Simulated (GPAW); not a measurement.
**Energy-loss spectra of PbSe (Clausthalite) at finite momentum**

What would EELS show for PbSe (Clausthalite) at finite q?

Method: DFT, LDA, plane-wave PAW (GPAW data sets), scalar-relativistic, RPA, finite momentum transfer, in GPAW 26.7.0.

## 1. The structure

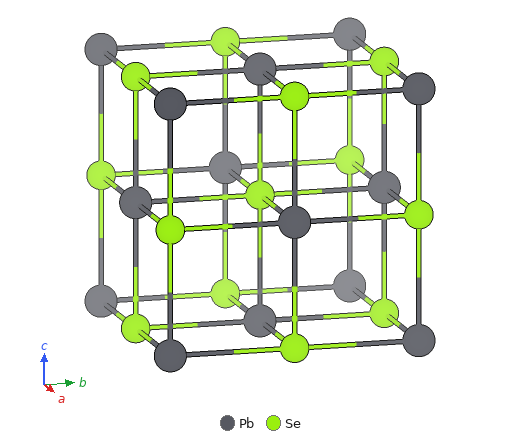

The starting structure, seen slightly off an axis (lead dark grey, selenium green). This picture shows the conventional cell, with its axes. Some periodic images of atoms are drawn too.

Coordinates:

```cif
data_structure
_symmetry_space_group_name_H-M 'Fm-3m'
_symmetry_Int_Tables_number 225
_cell_length_a 6.1213
_cell_length_b 6.1213
_cell_length_c 6.1213
_cell_angle_alpha 90.000
_cell_angle_beta 90.000
_cell_angle_gamma 90.000
_cell_volume 229.37
loop_
_atom_site_label
_atom_site_type_symbol
_atom_site_symmetry_multiplicity
_atom_site_Wyckoff_symbol
_atom_site_fract_x
_atom_site_fract_y
_atom_site_fract_z
_atom_site_occupancy
Pb1 Pb 4 a 0.00000 0.00000 0.00000 1
Se1 Se 4 b 0.50000 0.00000 0.00000 1
```

## 2. Bands for the response

The response needs many more empty bands than the density does.

This step: DFT, LDA, plane-wave PAW (GPAW data sets), scalar-relativistic, bands at fixed density (GPAW 26.7.0).

The input, nscf.py:

```python
from ase.dft.bandgap import bandgap
from gpaw import GPAW, FermiDirac

calc = GPAW('gs.gpw').fixed_density(kpts={'size': (10, 10, 10), 'gamma': True}, nbands=59, convergence={'bands': 53},
                                    occupations=FermiDirac(0.05), txt='nscf.txt')
print('gap (eV)', bandgap(calc, output=None)[0])
print('direct gap (eV)', bandgap(calc, direct=True, output=None)[0])
print('top band over the Fermi level (eV)', min(calc.get_eigenvalues(kpt=k)[52] for k in range(len(calc.get_ibz_k_points()))) - calc.get_fermi_level())
calc.write('full.gpw', mode='all')
```

Run with:

```
$ OMP_NUM_THREADS=1 python nscf.py
```

Numbers of over 12 decimals in the logs are rounded to 6 here.

What it wrote:

```text
Diagonalizing LCAO Hamiltonian
Converting LCAO to pw mode
convergence criteria:
- Maximum integral of absolute [eigenst]ate change: 4e-08 eV^2 / valence electron
maximum number of iterations: 150

SCF iterations
|iter     |      energy | eigst |  dens |
|iter:   1||             | +3.90 |       |
|iter:   2||             | +2.63 |       |
|iter:   3||             | +1.59 |       |
[...]
|iter:  12||             | -6.29 |       |
|iter:  13||             | -6.93 |       |
|iter:  14||             | -7.49c|       |
SCF steps: 14
  __  _  _
 | _ |_)|_||  |
 |__||  | ||/\| - 26.7.0

Versions:
  Python: 3.12.14
  ASE:    3.29.0
  Numpy:  2.5.5
  Scipy:  1.18.1
  Libxc:  7.0.0

Input parameters:
  mode=PW(ecut=500.0),
  convergence={'bands': 53},
  gpts=array([24, 24, 24]),
  kpts=MonkhorstPack(size=(10, 10, 10), gamma=True),
  maxiter=150,
  nbands=59,
  occupations=Occupations(name='fermi-dirac', width=0.05, fixmagmom=False),
  parallel={},
  xc=XC(name='LDA')

--- standard output ---
gap (eV) 0.144968
direct gap (eV) 0.144968
top band over the Fermi level (eV) 37.164260
```

Wall time 1.7 min (1 thread of Arm Neoverse V2, shared host); peak memory 0.22 GiB.

## 3. Loss at finite momentum

At finite momentum transfer the loss function −Im 1/ε shows plasmons and single-particle transitions.

This step: DFT, LDA, plane-wave PAW (GPAW data sets), scalar-relativistic, RPA, finite momentum transfer (GPAW 26.7.0).

The input, eels.py:

```python
import numpy as np
from gpaw.response.df import DielectricFunction

df = DielectricFunction('full.gpw', frequencies={'type': 'nonlinear', 'domega0': 0.03, 'omega2': 8},
                        ecut=50,
                        eta=0.15,
                        nbands=53,
                        txt='df.txt')
for i, q_c in enumerate([[0.1000000000, 0.0000000000, 0.0000000000], [0.2000000000, 0.0000000000, 0.0000000000], [0.3000000000, 0.0000000000, 0.0000000000], [0.4000000000, 0.0000000000, 0.0000000000]]):
    df.get_eels_spectrum(xc='RPA', q_c=np.array(q_c), filename=f'eels_{i}.csv')
```

Run with:

```
$ OMP_NUM_THREADS=1 python eels.py
```

What it wrote:

```text
Using integrator: PointIntegrator
NonLinearFrequencyDescriptor(from 0.000 to 59.990 eV, 488 points)
Nonperiodic BCs:  [False False False]
Using integrator: PointIntegrator
NonLinearFrequencyDescriptor(from 0.000 to 59.990 eV, 488 points)
Nonperiodic BCs:  [False False False]
Using integrator: PointIntegrator

Calculating chi0 body with:
    Ground state adapter containing:
    Number of spins: 1
    Number of kpoints: 1000
    Number of irreducible kpoints: 47
    Number of completely occupied states: 9
    Number of partially occupied states: 11

    Linear response parametrization:
    q_c: [0.1, 0.0, 0.0]
    Number of frequency points: 488
    Planewave cutoff: 50.0
    Number of bands: 53
    Number of planewaves: 58
    Broadening (eta): 0.15

Integrating chi0 body.

Symmetries of q_c:
    Direct symmetries (Uq -> q): 6
    Indirect symmetries (TUq -> q): 0
In total 6 allowed symmetries.

220 groups of equivalent kpoints. 78.0% reduction.

Integral kind: spectral function
```

Run time: 1.7 min. Hardware: 1 thread; peak memory 0.3 GiB.

Numbers from this step:

```
centre of weight of the strongest loss peak in the window : 14.91 eV
```

The loss function −Im 1/ε(q,E) has structure finer than the step of the table below, so its rows give means over 2.5 eV, whole bins alone (the curve runs from 0 to 36 eV). Peaks (eV: height): q = 0.18 Å⁻¹ 14.77: 2.49, 21.35: 1.20; q = 0.36 Å⁻¹ 15.15: 1.95, 19.69: 1.09, 21.35: 1.24; q = 0.53 Å⁻¹ 8.96: 0.863, 15.15: 1.55, 19.69: 1.13, 22.02: 1.38; q = 0.71 Å⁻¹ 8.83: 0.855, 15.44: 1.12, 21.89: 1.55.

The momentum lies along (-0.58, 0.58, 0.58); sum at mesh points, not converged in k. Table of loss function −Im 1/ε(q,E) by energy loss; means over each step:

| energy loss (eV) | q = 0.18 Å⁻¹ | q = 0.36 Å⁻¹ | q = 0.53 Å⁻¹ | q = 0.71 Å⁻¹ |
| --- | --- | --- | --- | --- |
| 2.5 | 0.0257 | 0.0228 | 0.0211 | 0.0172 |
| 5.0 | 0.130 | 0.0919 | 0.0628 | 0.0631 |
| 7.5 | 0.394 | 0.412 | 0.373 | 0.303 |
| 10.0 | 0.577 | 0.581 | 0.620 | 0.618 |
| 12.5 | 0.988 | 0.883 | 0.735 | 0.596 |
| 15.0 | 1.89 | 1.66 | 1.32 | 0.988 |
| 17.5 | 0.755 | 0.854 | 0.949 | 0.928 |
| 20.0 | 0.957 | 0.977 | 1.03 | 1.08 |
| 22.5 | 0.882 | 0.965 | 1.10 | 1.25 |
| 25.0 | 0.422 | 0.456 | 0.486 | 0.536 |
| 27.5 | 0.500 | 0.476 | 0.465 | 0.476 |
| 30.0 | 0.316 | 0.303 | 0.290 | 0.290 |
| 32.5 | 0.248 | 0.248 | 0.248 | 0.249 |

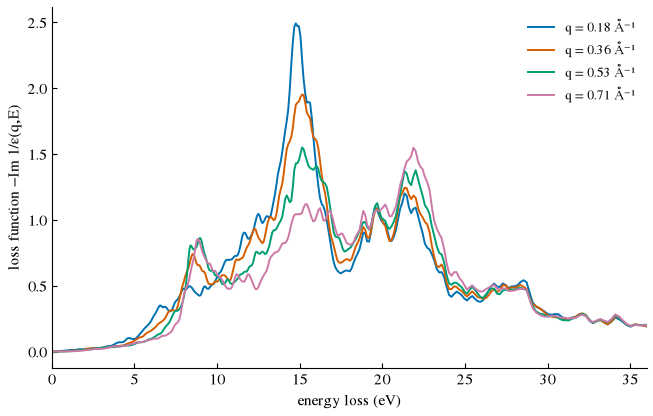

Loss function −Im 1/ε(q,E) against energy loss.

## 4. Results

```json
{
 "centre of weight of the strongest loss peak in the window (loss at finite momentum, q = 0.18 per Å)": "14.9 eV"
}
```

At q = 0.18 Å⁻¹ the loss function has distinct maxima near 14.8 eV, 19.6 eV, 21.4 eV and 28.5 eV. Heights and fine structure depend on the k-mesh and the broadening typed. Spin-orbit coupling is left out although heavy atoms are present. The window ends at 36 eV, and stronger loss can lie above it. 

[Machine, clock and banner lines and Python warnings are left out of the logs.]

[Logs are printed without paths, hosts, clocks, repeated set-up lines and the standing remarks that a program may print on its own settings, such as how far it seeks lower states.]

[Hosts, paths, dates, database ids (printed as entryN), source tags and the programs' standing remarks are cut or masked in the printed files.]
